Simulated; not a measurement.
# VO2: which magnetic order is lowest, part 2 of 2

A self-consistent run ends on one state, which hangs on the start. Several orders of VO2 are therefore started and their energies compared.

Plane-wave spin-polarised DFT; first run at PBEsol with U = 3.2 eV on V d; each input names its own settings.

So far, largest site moment (μB): step 2 (start 1: ferro ++) 0.874; step 3 (run 2 (antiferro q=(1/2,0,1/2) +−+−)) 0.819.

## (4) Run 3 (antiferro +−)

Level of this step: PBEsol with U = 3.2 eV on V d; plane-wave spin-polarised DFT, collinear, default PAW files, self-consistent single point.

The density is converged from the given moments; the state reached depends on that start.

The shells start from the occupation matrices of the lowest run so far, in the hope that the orders share one orbital state.

Contents of input.yaml:

```yaml
crystal:
  lattice:
    - [4.478754, 0.0, 0.0]
    - [0.0, 4.529512, 0.0]
    - [0.0, 0.0, 3.03751]
  atoms:
    - { symbol: V, position: [0.0, 0.0, 0.5], spin: 2.0 }
    - { symbol: V, position: [0.5, 0.5, 0.0], spin: -2.0 }
    - { symbol: O, position: [0.290267, 0.308326, 0.5] }
    - { symbol: O, position: [0.709733, 0.691674, 0.5] }
    - { symbol: O, position: [0.209733, 0.808326, 0.0] }
    - { symbol: O, position: [0.790267, 0.191674, 0.0] }
magnetization:
  spin_polarized: true
kpoints:
  mp_grid: { grid: [8, 8, 10] }
hamiltonian:
  xc: pbesol
  hubbard:
    occupation_matrices:
      a0_more:
        matrix:
          - [0.8034, 0.0, 0.0, -0.0094, 0.2736]
          - [0.0, 0.2628, -0.0534, 0.0, 0.0]
          - [0.0, -0.0534, 0.2561, 0.0, 0.0]
          - [-0.0094, 0.0, 0.0, 0.2423, -0.0141]
          - [0.2736, 0.0, 0.0, -0.0141, 0.5643]
      a0_less:
        matrix:
          - [0.1491, 0.0, 0.0, 0.0048, -0.1053]
          - [0.0, 0.2207, -0.0631, 0.0, 0.0]
          - [0.0, -0.0631, 0.212, 0.0, 0.0]
          - [0.0048, 0.0, 0.0, 0.1707, -0.0042]
          - [-0.1053, 0.0, 0.0, -0.0042, 0.238]
      a1_more:
        matrix:
          - [0.8034, 0.0, 0.0, -0.0094, -0.2736]
          - [0.0, 0.2628, 0.0534, 0.0, 0.0]
          - [0.0, 0.0534, 0.2561, 0.0, 0.0]
          - [-0.0094, 0.0, 0.0, 0.2423, 0.0141]
          - [-0.2736, 0.0, 0.0, 0.0141, 0.5643]
      a1_less:
        matrix:
          - [0.1491, 0.0, 0.0, 0.0048, 0.1053]
          - [0.0, 0.2207, 0.0631, 0.0, 0.0]
          - [0.0, 0.0631, 0.212, 0.0, 0.0]
          - [0.0048, 0.0, 0.0, 0.1707, 0.0042]
          - [0.1053, 0.0, 0.0, 0.0042, 0.238]
    sites:
      - { site: 0, l: d, u_eff: 3.2, starting_ns: [{ spin: up, occupation_matrix: a0_more }, { spin: down, occupation_matrix: a0_less }] }
      - { site: 1, l: d, u_eff: 3.2, starting_ns: [{ spin: up, occupation_matrix: a1_less }, { spin: down, occupation_matrix: a1_more }] }
    projectors: ortho-atomic
scf:
  occupations: { method: fermi_dirac, width: 0.1 }
  lower_state_search: "off"
checkpoint:
  write: ground.run
  compress: false
  write_wavefunctions: false
  write_every: 100000
```

The run is started by

```console
> dft run input.yaml --threads 4 --pin off --max-ram 8192MiB --backend cpu --events-out ev --progress --plain --runs-dir out
```

Numbers of over 12 decimals in the logs are rounded to 6 here.

The program printed:

```text
[...]
Crystal: 6 atoms, lattice volume = 61.621 Å³
Basis set: ecut = 420 eV, 1203 PW (Γ)
Bands: 33, of which v1, the nominal top of the filled ones, is band 25 counted from 1 (24 counted from 0)
Symmetry: 4 space group operations
[...]
k-points: 204 of 640
[...]
Starting moments: Σ|m| = 4 μB on 2 of 6 sites
[...]
Free energy (F): -8012.268438 eV
[...]
Internal energy: -8012.267834 eV  (E = F + TS)
E sigma→0 (E₀):  -8012.268136 eV
Entropy (-TS):   -0.000604 eV (-0.101 meV/atom)
Fermi energy:    9.759145 eV
[...]
--- Specified on-site occupations, and those of the state reported ---
  electrons in the specified blocks: 6.2388 specified, 6.2332 found
[...]
Occupation matrices written to <dir>
[key lines of the parts left out:]
SCF converged after 13 iterations
Magnetization: 0.0000 μB (25.0000 up, 25.0000 down)
```

Elapsed: 16 s, on 4 threads of Arm Neoverse V2, shared host; peak memory 0.92 GiB; 58 s of CPU time.

Site moment by atom:

| atom | site moment (μB) |
| --- | --- |
| V1 | 0.819 |
| V2 | -0.819 |
| O3 | -0.017 |
| O4 | -0.017 |
| O5 | 0.017 |
| O6 | 0.017 |

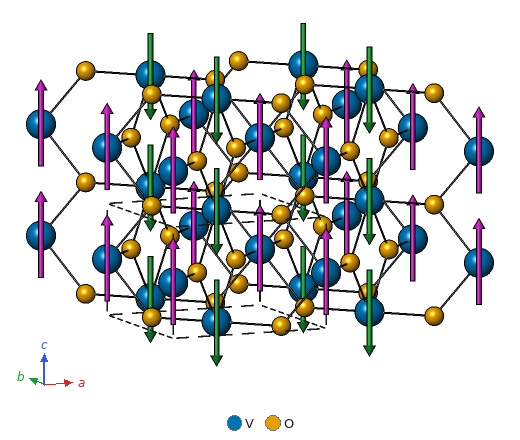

Site moment as arrows, the longest 0.819 μB. Up and down stand for the sign. Arrows give size and sign along the axis of quantisation, drawn up and down the page. The two directions have two colours. 2×2×2 cells are drawn. Some periodic images of atoms are drawn too.

The run ends antiferromagnetic, with moments up to 0.819 μB, 6.24 meV an atom above the first run in free energy.

## (5) Start 4: antiferro q=(0,1/2,0) +−+−

The shells start from the occupation matrices of the lowest run so far, in the hope that the orders share one orbital state.

The cell is doubled to 12 atoms to hold this order.

Changes to input.yaml since step 4:

```diff
@@ -3,3 +3,3 @@
     - [4.478754, 0.0, 0.0]
-    - [0.0, 4.529512, 0.0]
+    - [0.0, 9.059024, 0.0]
     - [0.0, 0.0, 3.03751]
@@ -7,7 +7,13 @@
     - { symbol: V, position: [0.0, 0.0, 0.5], spin: 2.0 }
-    - { symbol: V, position: [0.5, 0.5, 0.0], spin: -2.0 }
-    - { symbol: O, position: [0.290267, 0.308326, 0.5] }
-    - { symbol: O, position: [0.709733, 0.691674, 0.5] }
-    - { symbol: O, position: [0.209733, 0.808326, 0.0] }
-    - { symbol: O, position: [0.790267, 0.191674, 0.0] }
+    - { symbol: V, position: [0.0, 0.5, 0.5], spin: -2.0 }
+    - { symbol: V, position: [0.5, 0.25, 0.0], spin: 2.0 }
+    - { symbol: V, position: [0.5, 0.75, 0.0], spin: -2.0 }
+    - { symbol: O, position: [0.290267, 0.154163, 0.5] }
+    - { symbol: O, position: [0.290267, 0.654163, 0.5] }
+    - { symbol: O, position: [0.709733, 0.345837, 0.5] }
+    - { symbol: O, position: [0.709733, 0.845837, 0.5] }
+    - { symbol: O, position: [0.209733, 0.404163, 0.0] }
+    - { symbol: O, position: [0.209733, 0.904163, 0.0] }
+    - { symbol: O, position: [0.790267, 0.095837, 0.0] }
+    - { symbol: O, position: [0.790267, 0.595837, 0.0] }
 magnetization:
@@ -15,3 +21,3 @@
 kpoints:
-  mp_grid: { grid: [8, 8, 10] }
+  mp_grid: { grid: [8, 4, 10] }
 hamiltonian:
@@ -50,3 +56,5 @@
       - { site: 0, l: d, u_eff: 3.2, starting_ns: [{ spin: up, occupation_matrix: a0_more }, { spin: down, occupation_matrix: a0_less }] }
-      - { site: 1, l: d, u_eff: 3.2, starting_ns: [{ spin: up, occupation_matrix: a1_less }, { spin: down, occupation_matrix: a1_more }] }
+      - { site: 1, l: d, u_eff: 3.2, starting_ns: [{ spin: up, occupation_matrix: a0_less }, { spin: down, occupation_matrix: a0_more }] }
+      - { site: 2, l: d, u_eff: 3.2, starting_ns: [{ spin: up, occupation_matrix: a1_more }, { spin: down, occupation_matrix: a1_less }] }
+      - { site: 3, l: d, u_eff: 3.2, starting_ns: [{ spin: up, occupation_matrix: a1_less }, { spin: down, occupation_matrix: a1_more }] }
     projectors: ortho-atomic
```

The program printed:

```text
[...]
Crystal: 12 atoms, lattice volume = 123.241 Å³
Basis set: ecut = 420 eV, 2403 PW (Γ)
Bands: 66, of which v1, the nominal top of the filled ones, is band 50 counted from 1 (49 counted from 0)
Symmetry: 4 space group operations
[...]
k-points: 90 of 320 (time reversal used)
[...]
Starting moments: Σ|m| = 8 μB on 4 of 12 sites
[...]
Free energy (F): -16024.580973 eV
[...]
Internal energy: -16024.579614 eV  (E = F + TS)
E sigma→0 (E₀):  -16024.580293 eV
Entropy (-TS):   -0.001359 eV (-0.113 meV/atom)
Fermi energy:    9.704182 eV
[...]
--- Specified on-site occupations, and those of the state reported ---
  electrons in the specified blocks: 12.4776 specified, 12.4722 found
[...]
Occupation matrices written to <dir>
[key lines of the parts left out:]
SCF converged after 14 iterations
Magnetization: 0.0000 μB (50.0000 up, 50.0000 down)
```

Run time: 29 s. Hardware: 4 threads; peak memory 1.2 GiB.

The run ends antiferromagnetic, with moments up to 0.844 μB, 2.57 meV an atom above the first run in free energy.

## (6) Order 5, typed as antiferro q=(1/2,1/2,0) +−+−

The shells start from the occupation matrices of the lowest run so far, in the hope that the orders share one orbital state.

The cell is doubled to 12 atoms to hold this order.

This run holds the same structure in another cell (a 4.479 → 8.958 Å, b 9.059 → 6.370 Å, γ 90.0 → 45.3°).

input.yaml, the sections that differ from step 5:

```yaml
crystal:
  lattice:
    - [8.957508, 0.0, 0.0]
    - [4.478754, 4.529512, 0.0]
    - [0.0, 0.0, 3.03751]
  atoms:
    - { symbol: V, position: [0.0, 0.0, 0.5], spin: 2.0 }
    - { symbol: V, position: [0.5, 0.0, 0.5], spin: -2.0 }
    - { symbol: V, position: [0.0, 0.5, 0.0], spin: 2.0 }
    - { symbol: V, position: [0.5, 0.5, 0.0], spin: -2.0 }
    - { symbol: O, position: [0.9909705, 0.308326, 0.5] }
    - { symbol: O, position: [0.4909705, 0.308326, 0.5] }
    - { symbol: O, position: [0.0090295, 0.691674, 0.5] }
    - { symbol: O, position: [0.5090295, 0.691674, 0.5] }
    - { symbol: O, position: [0.7007035, 0.808326, 0.0] }
    - { symbol: O, position: [0.2007035, 0.808326, 0.0] }
    - { symbol: O, position: [0.2992965, 0.191674, 0.0] }
    - { symbol: O, position: [0.7992965, 0.191674, 0.0] }
kpoints:
  mp_grid: { grid: [4, 8, 10] }
# magnetization, hamiltonian, scf, checkpoint: as in step 5
```

The program printed:

```text
[...]
Crystal: 12 atoms, lattice volume = 123.241 Å³
Basis set: ecut = 420 eV, 2395 PW (Γ)
Bands: 66, of which v1, the nominal top of the filled ones, is band 50 counted from 1 (49 counted from 0)
Symmetry: 4 space group operations
[...]
k-points: 108 of 320
[...]
Starting moments: Σ|m| = 8 μB on 4 of 12 sites
[...]
Free energy (F): -16024.573088 eV
[...]
Internal energy: -16024.571135 eV  (E = F + TS)
E sigma→0 (E₀):  -16024.572112 eV
Entropy (-TS):   -0.001953 eV (-0.163 meV/atom)
Fermi energy:    9.699814 eV
[...]
--- Specified on-site occupations, and those of the state reported ---
  electrons in the specified blocks: 12.4776 specified, 12.4706 found
[...]
Occupation matrices written to <dir>
[key lines of the parts left out:]
SCF converged after 16 iterations
Magnetization: 0.0000 μB (50.0000 up, 50.0000 down)
```

Run time: 27 s. Hardware: 4 threads; peak memory 1.5 GiB; 1.7 min of CPU time.

The run ends antiferromagnetic, with moments up to 0.869 μB, 3.23 meV an atom above the first run in free energy.

## (7) Ranking

Lowest of the starts tried; no proof of the ground state. Ranking, by row:

| typed order | final state | order kept | energy over the lowest (meV an atom) | energy (meV a magnetic atom) | largest moment (μB) | net moment (μB a cell) | atoms |
| --- | --- | --- | --- | --- | --- | --- | --- |
| ferro ++ | ferromagnetic | yes | 0 | 0 | 0.874 | 2 | 6 |
| antiferro q=(0,1/2,0) +-+- | antiferromagnetic | yes | 2.57 | 7.711 | 0.844 | 0 | 12 |
| antiferro q=(1/2,1/2,0) +-+- | antiferromagnetic | yes | 3.227 | 9.682 | 0.869 | 0 | 12 |
| antiferro q=(1/2,0,1/2) +-+- | antiferromagnetic | yes | 3.754 | 11.26 | 0.819 | 0 | 12 |
| antiferro +- | antiferromagnetic | yes | 6.245 | 18.73 | 0.819 | 0 | 6 |

## (8) Against a Heisenberg model

Couplings from a run on the lowest state (constrained moments), the nearest shells, then any above a tenth of the largest J:

| pair | distance (Å) | mean J (meV) | range within the shell (meV) |
| --- | --- | --- | --- |
| V–V | 3.04 | 1.37 | 0 |
| V–V | 3.53 | 1.28 | 0 |
| V–V | 4.48 | 0.0180 | 0 |
| V–V | 4.53 | -0.0269 | 0 |
| V–V | 5.41 | -0.0272 | 0 |
| V–V | 5.45 | -0.0208 | 0 |
| V–V | 5.56 | 0.0238 | 0 |
| V–V | 6.08 | -0.178 | 0 |
| V–V | 6.37 | -0.234 | 0.48 |

With E = −Σ J e·e over ordered pairs, summed pair by pair out to 11.10 Å, the orders cost (meV a magnetic atom):

| typed order | self-consistent | from the couplings |
| --- | --- | --- |
| ferro ++ | 0.0 | 0.0 |
| antiferro q=(0,1/2,0) +-+- | 7.7 | 8.4 |
| antiferro q=(1/2,1/2,0) +-+- | 9.7 | 10.3 |
| antiferro q=(1/2,0,1/2) +-+- | 11.3 | 14.2 |
| antiferro +- | 18.7 | 21.2 |

## (9) Outcome

```yaml
lowest_state_found: ferromagnetic (typed ferro ++)
largest_site_moment_in_that_state: 0.874 μB
net_moment_a_cell_in_that_state: 2 μB
next_state: antiferromagnetic, 7.71 meV a magnetic atom higher
```

**Reading.** Of the runs that finished, the ferromagnetic state from the start «ferro ++» lies lowest, with moments up to 0.874 μB, 7.7 meV a magnetic atom below the next, an antiferromagnetic state. The couplings rank the orders as the self-consistent runs do; the largest miss is 2.97 meV, on an order at 11.3 meV.

To bear in mind: The k meshes of the cells are not all equivalent, which blurs small differences. Only 5 distinct collinear end states were compared; further patterns, canted and longer-period orders are not in the ranking. The cell is a computed entry of a database, at its computed volume; whether it is the phase that this substance takes at low temperature was not checked, so the results belong to this structure alone.

[Logs and program files are shortened in this print: banners, set-up blocks, solver, clock and traceback lines can be left out without a mark of their own.]

[Logs are printed without paths, hosts, clocks, repeated set-up lines and the standing remarks that a program may print on its own settings, such as how far it seeks lower states.]

[Hosts, paths, dates, database ids (printed as entryN), source tags and the programs' standing remarks are cut or masked in the printed files.]

[Where a cell is said to come from a database of computed structures, the database is the Materials Project.]
